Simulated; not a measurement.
# La3HfO: from a guess to a relaxed structure, part 2 of 3

Aim: relax a trial structure of La3HfO and see where it ends.

DFT PBE, scalar-relativistic, plane waves, PAW.

**3. Coarse relaxation**

Contents of input.yaml:

```yaml
crystal:
  lattice:
    - [4.90651014, 0.0, 0.0]
    - [0.0, 4.90651014, 0.0]
    - [0.0, 0.0, 4.90651014]
  atoms:
    - { symbol: La, position: [0.5, 0.5, 0.0] }
    - { symbol: La, position: [0.5, 0.0, 0.5] }
    - { symbol: La, position: [0.0, 0.5, 0.5] }
    - { symbol: Hf, position: [0.5, 0.5, 0.5] }
    - { symbol: O, position: [0.0, 0.0, 0.0] }
basis:
  ecutwfc: 420
kpoints:
  mp_grid: { grid: [4, 4, 4] }
hamiltonian:
  xc: pbe
scf:
  occupations: { method: gaussian, width: 0.1 }
  lower_state_search: "off"
output:
  forces: true
  stress: true
  eigenvalues: true
relax:
  adjacent_minimum: "off"
  f_tol: 0.04
  max_steps: 70
  cell: { stress_tol: 0.4 }
```

The run is started by

```console
$ dft run input.yaml --threads 1 --pin off --max-ram 2560MiB --backend cpu --events-out ev --progress --plain --runs-dir out
```

Standard output:

```text
Warning: RAYON_NUM_THREADS=1 ignored (pool sized by the plan → 1); use --threads N
Engine: dft, x86_64-unknown-linux-gnu
Pseudopotentials: kind: paw
Pseudopotential: La, paw, valence charge 11, recommended cutoff 420 eV (normal), La.paw
Pseudopotential: Hf, paw, valence charge 26, recommended cutoff 420 eV (normal), Hf.paw
Pseudopotential: O, paw, valence charge 6, recommended cutoff 420 eV (normal), O.paw
Functional definition: PBE
  parameter kappa = 0.804
  parameter beta = 0.06672455060314922
  exchange = pbe_x(kappa = kappa, mu = beta*pi^2/3)
  correlation = pbe_c(beta = beta)
Crystal: 5 atoms, lattice volume = 118.119 Å³
Basis set: ecut = 420 eV, 2325 PW (Γ), exchange–correlation on 72×72×72 points (8 copies of the dense FFT grid, shifted against one another)
Bands: 39, of which v1, the nominal top of the filled ones, is band 33 counted from 1 (32 counted from 0)
Symmetry: 48 space group operations
Space group: Pm-3m (ITA 221), of the structure as read, at distance tolerance 4.9e-5 Å
k-points: 10 of 64
Non-local potential: La, projectors of the file, l = 0: 3, l = 1: 2, l = 2: 2, l = 3: 3
Non-local potential: Hf, projectors of the file, l = 0: 3, l = 1: 2, l = 2: 2, l = 3: 3
Non-local potential: O, projectors of the file, l = 0: 2, l = 1: 2, l = 2: 1
PAW form: soft (Blöchl's): semilocal exchange-correlation on the pseudo side does not see the compensation charge
PAW one-centre angular grid: La, 590 points (default); XC on 64 Gauss nodes
PAW one-centre angular grid: Hf, 590 points (default); XC on 64 Gauss nodes
PAW one-centre angular grid: O, 110 points (default); XC on 64 Gauss nodes
Initial density: superposition of atomic densities (neutral atoms: chi_scale 0, normalization atom), corrected by the library's trained network
Initial wavefunctions: pseudopotential atomic-orbital guess
Functional: x = pbe(κ = 0.804, μ = 0.2195149727645171), c = pbe(β = 0.06672455060314922)
SCF iter   1: F=—  HF=-35030.047864 eV  |F-HF|=—  |Δ(HF+E_count)|=         —  Δρ=3.91e-2  dr2=5.33e0  ethr=1.77e-3  ⟨swp⟩=5.6  Hψ=1530  notcnv=0
preconditioner: auto → Kerker (q_TF=auto, 2.470 Å⁻¹)  [metal: Δε(μ)=0.050 eV  Ē_g=10.569 eV  σ=0.100 eV  W_gap=0.27  n_scr=26 (ndim 8)  ℏωp=24.4 eV  f_vac=0.000  D(μ)=11.20/eV (n_scr^D=146)]
SCF iter   2: F=—  HF=-35029.275930 eV  |F-HF|=—  |Δ(HF+E_count)|=   7.72e-1  Δρ=1.56e-2  dr2=1.07e0  ethr=1.77e-3  ⟨swp⟩=4.3  Hψ=870  notcnv=0  defer=7
SCF iter   3: F=—  HF=-35029.104997 eV  |F-HF|=—  |Δ(HF+E_count)|=   1.71e-1  Δρ=7.40e-3  dr2=8.35e-2  ethr=1.65e-3  ⟨swp⟩=3.2  Hψ=626  notcnv=0  defer=7
SCF iter   4: F=—  HF=-35029.049200 eV  |F-HF|=—  |Δ(HF+E_count)|=   5.58e-2  Δρ=6.11e-3  dr2=5.64e-2  ethr=1.28e-4  ⟨swp⟩=2.9  Hψ=858  notcnv=0  defer=6
SCF iter   5: F=—  HF=-35029.061322 eV  |F-HF|=—  |Δ(HF+E_count)|=   1.21e-2  Δρ=5.74e-3  dr2=1.35e-1  ethr=8.68e-5  ⟨swp⟩=2.6  Hψ=750  notcnv=0  defer=6
SCF iter   6: F=—  HF=-35029.053870 eV  |F-HF|=—  |Δ(HF+E_count)|=   7.45e-3  Δρ=3.97e-3  dr2=6.19e-2  ethr=8.68e-5  ⟨swp⟩=1.7  Hψ=407  notcnv=0  defer=6
SCF iter   7: F=—  HF=-35029.048312 eV  |F-HF|=—  |Δ(HF+E_count)|=   5.56e-3  Δρ=1.66e-3  dr2=1.02e-2  ethr=8.68e-5  ⟨swp⟩=1.0  Hψ=383  notcnv=0  defer=6
SCF iter   8: F=—  HF=-35029.047308 eV  |F-HF|=—  |Δ(HF+E_count)|=   1.00e-3  Δρ=1.79e-4  dr2=5.34e-5  ethr=1.56e-5  ⟨swp⟩=1.8  Hψ=430  notcnv=0  defer=6
SCF iter   9: F=—  HF=-35029.047314 eV  |F-HF|=—  |Δ(HF+E_count)|=   5.51e-6  Δρ=8.55e-5  dr2=2.04e-5  ethr=8.21e-8  ⟨swp⟩=2.0  Hψ=713  notcnv=0  defer=6
SCF iter  10: F=-35029.047312 eV  HF=-35029.047312 eV  |F-HF|=9.33e-9  |Δ(HF+E_count)|=   1.50e-6  Δρ=6.47e-6  dr2=7.64e-8  ethr=1.54e-10  ⟨swp⟩=11.7  Hψ=2507  notcnv=0
SCF 1 converged in 10 iterations: F = -35029.047312 eV  dr2 = 7.64e-8
relax step   1: F+E_penalty+E_count = -35029.04731225 eV  Δ(F+E_penalty+E_count) = +0.000e0 eV  max|allowed force component| = 7.563e-29 eV/Å  Δτ_max = 0.0000 Å  P = +24.964 GPa  Ω = 118.119 Å³  (10 SCF iters, dr2 threshold 1.00e-7 eV, accepted)
Crystal: 5 atoms, lattice volume = 136.249 Å³
Basis set: ecut = 420 eV, 2601 PW (Γ), exchange–correlation on 72×72×72 points (8 copies of the dense FFT grid, shifted against one another)
Initial density: handed on by an earlier stage of this run
Initial wavefunctions: those handed on with the density
SCF iter   1: F=—  HF=-35032.715011 eV  |F-HF|=—  |Δ(HF+E_count)|=         —  Δρ=5.31e-2  dr2=1.05e1  ethr=3.10e-3  ⟨swp⟩=14.7  Hψ=2291  notcnv=0
preconditioner: auto → Kerker (q_TF=auto, 2.412 Å⁻¹)  [metal: Δε(μ)=0.070 eV  Ē_g=10.882 eV  σ=0.100 eV  W_gap=0.36  n_scr=26 (ndim 8)  ℏωp=22.7 eV  f_vac=0.000  D(μ)=9.57/eV (n_scr^D=92)]
SCF iter   2: F=—  HF=-35031.635885 eV  |F-HF|=—  |Δ(HF+E_count)|=    1.08e0  Δρ=4.42e-2  dr2=2.33e0  ethr=3.10e-3  ⟨swp⟩=4.3  Hψ=800  notcnv=0  defer=7
SCF iter   3: F=—  HF=-35031.384324 eV  |F-HF|=—  |Δ(HF+E_count)|=   2.52e-1  Δρ=1.16e-2  dr2=6.66e-1  ethr=3.10e-3  ⟨swp⟩=2.7  Hψ=672  notcnv=0  defer=6
SCF iter   4: F=—  HF=-35031.305469 eV  |F-HF|=—  |Δ(HF+E_count)|=   7.89e-2  Δρ=8.13e-3  dr2=8.95e-2  ethr=1.02e-3  ⟨swp⟩=4.3  Hψ=736  notcnv=0  defer=6
SCF iter   5: F=—  HF=-35031.280239 eV  |F-HF|=—  |Δ(HF+E_count)|=   2.52e-2  Δρ=4.51e-3  dr2=2.90e-2  ethr=1.38e-4  ⟨swp⟩=2.0  Hψ=617  notcnv=0  defer=6
SCF iter   6: F=—  HF=-35031.280814 eV  |F-HF|=—  |Δ(HF+E_count)|=   5.75e-4  Δρ=2.49e-3  dr2=2.40e-2  ethr=4.46e-5  ⟨swp⟩=2.0  Hψ=603  notcnv=0  defer=6
SCF iter   7: F=—  HF=-35031.279147 eV  |F-HF|=—  |Δ(HF+E_count)|=   1.67e-3  Δρ=1.17e-3  dr2=5.77e-3  ethr=3.69e-5  ⟨swp⟩=1.0  Hψ=393  notcnv=0  defer=6
SCF iter   8: F=—  HF=-35031.278656 eV  |F-HF|=—  |Δ(HF+E_count)|=   4.91e-4  Δρ=3.19e-4  dr2=4.15e-4  ethr=8.87e-6  ⟨swp⟩=2.0  Hψ=464  notcnv=0  defer=6
SCF iter   9: F=—  HF=-35031.278694 eV  |F-HF|=—  |Δ(HF+E_count)|=   3.83e-5  Δρ=8.56e-5  dr2=2.33e-5  ethr=6.38e-7  ⟨swp⟩=2.0  Hψ=530  notcnv=0  defer=6
SCF iter  10: F=—  HF=-35031.278692 eV  |F-HF|=—  |Δ(HF+E_count)|=   1.54e-6  Δρ=9.02e-6  dr2=1.44e-7  ethr=7.69e-10  ⟨swp⟩=13.7  Hψ=2738  notcnv=0
SCF iter  11: F=-35031.278692 eV  HF=-35031.278692 eV  |F-HF|=1.81e-9  |Δ(HF+E_count)|=   1.71e-7  Δρ=1.05e-6  dr2=2.57e-9  ethr=2.21e-10  ⟨swp⟩=4.8  Hψ=1514  notcnv=0
SCF 2 converged in 11 iterations: F = -35031.278692 eV  dr2 = 2.57e-9
relax step   2: F+E_penalty+E_count = -35031.27869219 eV  Δ(F+E_penalty+E_count) = -2.231e0 eV  max|allowed force component| = 3.015e-28 eV/Å  Δτ_max = 0.0000 Å  P = +14.548 GPa  Ω = 136.249 Å³  energy of the carried Pulay correction = -1.243e-2 eV  (11 SCF iters, dr2 threshold 5.00e-7 eV, accepted)
Crystal: 5 atoms, lattice volume = 156.146 Å³
Basis set: ecut = 420 eV, 2969 PW (Γ), exchange–correlation on 72×72×72 points (8 copies of the dense FFT grid, shifted against one another)
SCF iter   1: F=—  HF=-35033.842733 eV  |F-HF|=—  |Δ(HF+E_count)|=         —  Δρ=4.97e-2  dr2=1.12e1  ethr=3.10e-3  ⟨swp⟩=15.4  Hψ=2344  notcnv=0
preconditioner: auto → LDOS  [metal: Δε(μ)=0.049 eV  Ē_g=10.660 eV  σ=0.100 eV  W_gap=0.27  n_scr=32 (ndim 8)  ℏωp=21.2 eV  f_vac=0.012  D(μ)=11.22/eV (n_scr^D=122)  β→1.0]
SCF iter   2: F=—  HF=-35032.372688 eV  |F-HF|=—  |Δ(HF+E_count)|=    1.47e0  Δρ=2.73e-2  dr2=1.30e0  ethr=3.10e-3  ⟨swp⟩=4.2  Hψ=782  notcnv=0  defer=5
SCF iter   3: F=—  HF=-35032.460025 eV  |F-HF|=—  |Δ(HF+E_count)|=   8.73e-2  Δρ=1.08e-2  dr2=4.38e-1  ethr=1.99e-3  ⟨swp⟩=4.0  Hψ=747  notcnv=0  defer=8
SCF iter   4: F=—  HF=-35032.455923 eV  |F-HF|=—  |Δ(HF+E_count)|=   4.10e-3  Δρ=4.44e-3  dr2=7.33e-2  ethr=6.74e-4  ⟨swp⟩=3.5  Hψ=650  notcnv=0  defer=8
SCF iter   5: F=—  HF=-35032.444258 eV  |F-HF|=—  |Δ(HF+E_count)|=   1.17e-2  Δρ=3.06e-3  dr2=2.28e-2  ethr=1.13e-4  ⟨swp⟩=2.7  Hψ=751  notcnv=0  defer=8
SCF iter   6: F=—  HF=-35032.440611 eV  |F-HF|=—  |Δ(HF+E_count)|=   3.65e-3  Δρ=1.02e-3  dr2=2.58e-3  ethr=3.50e-5  ⟨swp⟩=2.5  Hψ=715  notcnv=0  defer=7
SCF iter   7: F=—  HF=-35032.440476 eV  |F-HF|=—  |Δ(HF+E_count)|=   1.36e-4  Δρ=5.43e-4  dr2=9.38e-4  ethr=3.97e-6  ⟨swp⟩=2.1  Hψ=629  notcnv=0  defer=7
SCF iter   8: F=—  HF=-35032.440416 eV  |F-HF|=—  |Δ(HF+E_count)|=   6.00e-5  Δρ=1.45e-4  dr2=7.53e-5  ethr=1.44e-6  ⟨swp⟩=2.1  Hψ=520  notcnv=0  defer=7
SCF iter   9: F=—  HF=-35032.440595 eV  |F-HF|=—  |Δ(HF+E_count)|=   1.79e-4  Δρ=2.46e-5  dr2=9.68e-7  ethr=1.16e-7  ⟨swp⟩=2.0  Hψ=557  notcnv=0  defer=7
SCF iter  10: F=-35032.440597 eV  HF=-35032.440597 eV  |F-HF|=1.22e-7  |Δ(HF+E_count)|=   1.87e-6  Δρ=8.66e-6  dr2=1.86e-7  ethr=7.69e-10  ⟨swp⟩=15.6  Hψ=2542  notcnv=0
SCF 3 converged in 10 iterations: F = -35032.440597 eV  dr2 = 1.86e-7
relax step   3: F+E_penalty+E_count = -35032.44059701 eV  Δ(F+E_penalty+E_count) = -1.162e0 eV  max|allowed force component| = 1.482e-29 eV/Å  Δτ_max = 0.0000 Å  P = +5.165 GPa  Ω = 156.146 Å³  energy of the carried Pulay correction = -2.421e-2 eV  (10 SCF iters, dr2 threshold 5.00e-7 eV, accepted)
[... 13 lines left out ...]
relax step   4: F+E_penalty+E_count = -35032.67534091 eV  Δ(F+E_penalty+E_count) = -2.347e-1 eV  max|allowed force component| = 6.079e-29 eV/Å  Δτ_max = 0.0000 Å  P = +0.700 GPa  Ω = 169.762 Å³  energy of the carried Pulay correction = -3.134e-2 eV  (9 SCF iters, dr2 threshold 5.00e-7 eV, accepted)
[... 13 lines left out ...]
relax step   5: F+E_penalty+E_count = -35032.67951123 eV  Δ(F+E_penalty+E_count) = -4.170e-3 eV  max|allowed force component| = 9.455e-30 eV/Å  Δτ_max = 0.0000 Å  P = +0.031 GPa  Ω = 172.116 Å³  energy of the carried Pulay correction = -3.251e-2 eV  (8 SCF iters, dr2 threshold 5.00e-7 eV, accepted)
[... 13 lines left out ...]
relax step   6: F+E_penalty+E_count = -35032.91802431 eV  Δ(F+E_penalty+E_count) = -2.385e-1 eV  max|allowed force component| = 2.719e-29 eV/Å  Δτ_max = 0.0000 Å  P = +1.759 GPa  Ω = 172.116 Å³  stress off target by 1.76e0 GPa  SCF on the basis re-selected at this cell (its energy is not comparable with the rows above)  (8 SCF iters)
[... 14 lines left out ...]
relax step   7: F+E_penalty+E_count = -35032.95895621 eV  Δ(F+E_penalty+E_count) = -4.093e-2 eV  max|allowed force component| = 1.178e-29 eV/Å  Δτ_max = 0.0000 Å  P = +0.532 GPa  Ω = 178.470 Å³  energy of the carried Pulay correction = -3.656e-3 eV  (8 SCF iters, dr2 threshold 5.00e-7 eV, accepted)
[... 13 lines left out ...]
relax step   8: F+E_penalty+E_count = -35032.96205160 eV  Δ(F+E_penalty+E_count) = -3.095e-3 eV  max|allowed force component| = 3.989e-29 eV/Å  Δτ_max = 0.0000 Å  P = +0.029 GPa  Ω = 181.499 Å³  energy of the carried Pulay correction = -5.787e-3 eV  (8 SCF iters, dr2 threshold 5.00e-7 eV, accepted)
iter 1 solved again at ethr=1.32e-6 eV; its pass at ethr=3.10e-3 eV (dr2=8.56e-4 eV) is discarded
SCF iter   1: F=—  HF=-35032.967717 eV  |F-HF|=—  |Δ(HF+E_count)|=         —  Δρ=2.00e-4  dr2=2.07e-5  ethr=1.32e-6  ⟨swp⟩=4.1  Hψ=2758  notcnv=0
preconditioner: auto → LDOS  [insulator: Δε(μ)=0.123 eV  Ē_g=10.658 eV  σ=0.100 eV  W_gap=0.51  n_scr=32 (ndim 8)  ℏωp=19.7 eV  f_vac=0.019  D(μ)=9.41/eV (n_scr^D=80)  ε∞_Penn≈4.4  β→1.0]
SCF iter   2: F=—  HF=-35032.967917 eV  |F-HF|=—  |Δ(HF+E_count)|=   1.99e-4  Δρ=1.14e-4  dr2=2.41e-5  ethr=3.18e-8  ⟨swp⟩=2.4  Hψ=581  notcnv=0
SCF iter   3: F=—  HF=-35032.967913 eV  |F-HF|=—  |Δ(HF+E_count)|=   3.93e-6  Δρ=2.62e-5  dr2=1.30e-6  ethr=3.18e-8  ⟨swp⟩=2.0  Hψ=524  notcnv=0
SCF iter   4: F=—  HF=-35032.967910 eV  |F-HF|=—  |Δ(HF+E_count)|=   2.84e-6  Δρ=1.27e-5  dr2=3.93e-7  ethr=2.00e-9  ⟨swp⟩=2.0  Hψ=715  notcnv=0
SCF iter   5: F=—  HF=-35032.967910 eV  |F-HF|=—  |Δ(HF+E_count)|=   1.21e-7  Δρ=1.85e-6  dr2=1.42e-8  ethr=6.04e-10  ⟨swp⟩=2.0  Hψ=710  notcnv=0
SCF iter   6: F=—  HF=-35032.967910 eV  |F-HF|=—  |Δ(HF+E_count)|=   1.98e-9  Δρ=1.01e-6  dr2=4.01e-9  ethr=4.92e-12  ⟨swp⟩=6.7  Hψ=1665  notcnv=0
SCF iter   7: F=-35032.967910 eV  HF=-35032.967910 eV  |F-HF|=2.04e-10  |Δ(HF+E_count)|=  2.18e-11  Δρ=3.30e-7  dr2=3.24e-10  ethr=4.92e-12  ⟨swp⟩=4.5  Hψ=1325  notcnv=0
SCF 9 converged in 7 iterations: F = -35032.967910 eV  dr2 = 3.24e-10
relax step   9: F+E_penalty+E_count = -35032.96790967 eV  Δ(F+E_penalty+E_count) = -5.858e-3 eV  max|allowed force component| = 1.625e-29 eV/Å  Δτ_max = 0.0000 Å  P = +0.035 GPa  Ω = 181.499 Å³  stress off target by 3.45e-2 GPa  SCF on the basis re-selected at this cell (its energy is not comparable with the rows above)  (7 SCF iters)
basis re-selected at this cell: Δ(F+E_penalty+E_count) = -5.858e-3 eV, ΔP = +0.005 GPa vs the last step (what re-selecting the basis moved, of the pressure what is left beyond the Pulay correction that the steps carried, after the strain that the cell walked since its last selection, with what the two solves' SCF thresholds leave and, on support functions, any second-order correction that the steps lacked; it is no measure of the basis error at this ecutwfc). This SCF's stress stands 3.45e-2 GPa from its target on what of the cell is left free (relax.cell.stress_tol is 4.00e-1 GPa) and its largest allowed force component is 1.63e-29 eV/Å (relax.f_tol is 4.00e-2 eV/Å): within both
SCF converged after 7 iterations
Free energy (F): -35032.967910 eV
Harris-Foulkes:  -35032.967910 eV  (|F-HF|=2.04e-10)
Internal energy: -35032.920876 eV  (E = F + TS)
E sigma→0 (E₀):  -35032.944393 eV
Entropy (-TS):   -0.047034 eV (-9.407 meV/atom)
Fermi energy:    8.638065 eV
--- Per-component energies (eV) ---
  E_band       = -436.690147
  E_kinetic    = 1182.759282
  E_local      = -10785.939989  (includes V_loc(G=0)·N_el)
  E_nonlocal   = -904.481709
  E_hartree    = 4841.565439
  E_xc         = -790.813762
  E_vxc        = -801.632514  (∫ρ·V_xc dr)
  E_paw        = -23338.755592  (= ΣΔE_a)
  E_vpaw       = 1189.472684  (= ΣTr[D̂ρ^β])
  E_aug_tail   = 0.002245  (compensation charges beyond the density's cutoff)
  E_ewald      = -5237.256789
  E_smearing   = -0.047034  (= −TS)
  E_closure    = 0.000000  (closes the sum)
  Σ components = -35032.967910   (vs F -35032.967910, Δ=0.00e0)
--- Forces (eV/Å), atoms counted from 1 ---
  atom   1  La     0.00000000     0.00000000    -0.00000000
  atom   2  La    -0.00000000     0.00000000     0.00000000
  atom   3  La    -0.00000000    -0.00000000     0.00000000
  atom   4  Hf    -0.00000000    -0.00000000     0.00000000
  atom   5  O     -0.00000000    -0.00000000     0.00000000
  max |Σ_I F_I| component: 1.84e-29 eV/Å
--- Stress (GPa, compression-positive) ---
        0.034541       0.000000      -0.000000
        0.000000       0.034541       0.000000
       -0.000000       0.000000       0.034541
  P = ⅓ Tr σ = 0.0345 GPa (0.345 kbar)
--- Band table (eV; the first three rows and the last of 10) ---
  k-point 0: bands = ["-52.0612", "-24.2930", "-24.2101", "-24.2101", "-21.0167", "-21.0167", "-21.0167", "-8.1931", "-8.1931", "-8.1931", "-7.9743", "-7.9743", "-7.9743", "-7.7179", "-7.7179", "-7.7179", "-6.8663", "-2.0894", "-2.0894", "-2.0894", "-2.0887", "-2.0887", "-2.0887", "-2.0741", "5.3375", "6.5221", "6.5221", "6.5221", "7.4529", "7.4529", "7.4529", "7.8045", "7.9576", "7.9576", "8.5871", "8.5871", "10.2379", "10.3525", "10.3525"]
  k-point 1: bands = ["-52.0612", "-24.2969", "-24.2418", "-24.2101", "-21.0165", "-21.0165", "-20.9425", "-8.2028", "-8.1608", "-8.1608", "-7.9922", "-7.9922", "-7.9793", "-7.9001", "-7.7421", "-7.7421", "-6.8597", "-2.1002", "-2.0923", "-2.0923", "-2.0894", "-2.0890", "-2.0890", "-2.0742", "5.7249", "6.5612", "6.8509", "6.8509", "7.1379", "7.5013", "7.5013", "8.0278", "8.1413", "8.5990", "8.9038", "8.9415", "10.1183", "10.1183", "10.1291"]
  k-point 2: bands = ["-52.0611", "-24.3075", "-24.2654", "-24.2100", "-21.0162", "-21.0162", "-20.8688", "-8.2143", "-8.1093", "-8.1093", "-8.0746", "-8.0295", "-8.0295", "-7.9842", "-7.7660", "-7.7660", "-6.8534", "-2.1102", "-2.0954", "-2.0954", "-2.0894", "-2.0890", "-2.0890", "-2.0742", "6.0145", "6.6021", "7.0180", "7.1004", "7.1004", "7.8837", "7.8837", "8.0676", "8.6267", "9.1037", "9.4481", "9.4481", "9.4811", "9.9586", "9.9893"]
  k-point 9: bands = ["-52.0611", "-24.3070", "-24.3070", "-24.3070", "-20.8679", "-20.8679", "-20.8679", "-8.6132", "-8.2666", "-8.2666", "-8.2666", "-7.9986", "-7.9986", "-7.7936", "-7.7936", "-7.7936", "-6.8640", "-2.1144", "-2.1144", "-2.1144", "-2.0960", "-2.0960", "-2.0960", "-2.0743", "7.3272", "7.3272", "7.3272", "7.7215", "7.7215", "7.7215", "8.6073", "8.8157", "8.8157", "8.8157", "9.7082", "9.7082", "9.7082", "9.8726", "9.9616"]
--- Relaxed structure (7 steps of the walk, 7 accepted, 2 SCFs on fresh bases) ---
  F+E_penalty+E_count = -35032.96790967 eV   max|allowed force component| = 1.625e-29 eV/Å   (the final SCF, on the basis selected at the relaxed cell)
  cell:  # Å, volume = 181.4987 Å³
    - [5.661843089671659, 4.0284034670099686e-33, -1.6691392851356043e-33]
    - [1.9740781929969164e-33, 5.661843089671659, 1.0271626370065256e-33]
    - [-3.723464559148656e-33, 1.0271626370065256e-33, 5.661843089671659]
  atoms:
    - { symbol: La, position: [0.5, 0.5, -2.4336575925630844e-34] }
    - { symbol: La, position: [0.5, -4.775725920887604e-35, 0.5] }
    - { symbol: La, position: [-1.7990748332180338e-34, 0.5, 0.5] }
    - { symbol: Hf, position: [0.5, 0.5, 0.5] }
    - { symbol: O, position: [-1.3084180604054458e-35, 1.3869231441515405e-34, 5.757039466279992e-35] }
```

Wall time 1.7 min (1 thread of AMD EPYC (Zen 3), shared host); peak memory 0.5 GiB.

Relaxation path:

```csv
step,E - E(step 1) (eV/cell),largest force component (eV/Å),pressure (GPa),volume (Å³)
1,0.0000,0.0000,24.96,118.12
2,-2.2314,0.0000,14.55,136.25
3,-3.3933,0.0000,5.17,156.15
4,-3.6280,0.0000,0.70,169.76
5,-3.6322,0.0000,0.03,172.12
6,-3.8707,0.0000,1.76,172.12
7,-3.9116,0.0000,0.53,178.47
8,-3.9147,0.0000,0.03,181.50
9,-3.9206,0.0000,0.03,181.50
```

Step 1 is the start. Steps 6, 9 each repeat the geometry before them on a plane-wave basis chosen anew, so the energy can jump there without any move.

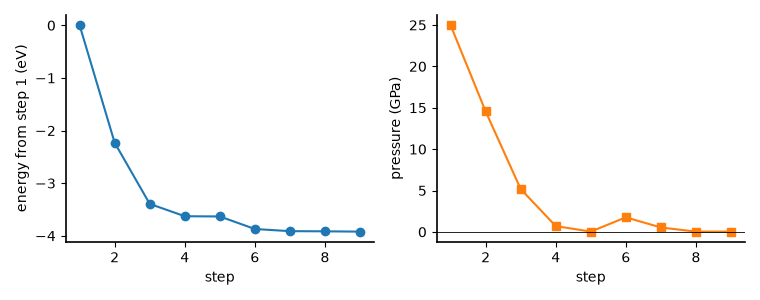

Energy and pressure along the relaxation.

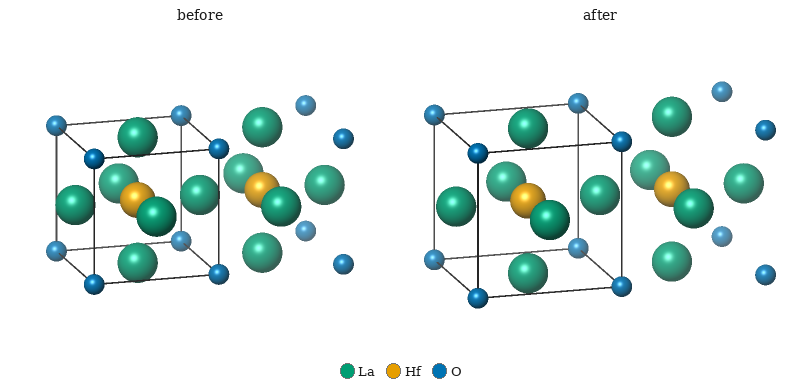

The structure before (left) and after (right) the relaxation, drawn at the same scale.

|  | before | after | change |
| --- | --- | --- | --- |
| a (Å) | 4.907 | 5.662 | +15.4 % |
| b (Å) | 4.907 | 5.662 | +15.4 % |
| c (Å) | 4.907 | 5.662 | +15.4 % |
| volume (Å³/atom) | 23.62 | 36.30 | +53.7 % |
| shortest distance (Å) | 2.453 | 2.831 | +15.4 % |
| space group (0.01 Å) | Pm-3m | Pm-3m | same |

The run keeps the 48 symmetry operations of the start, so it could not have lowered the symmetry.

(Part 2 of 3 ends here.)
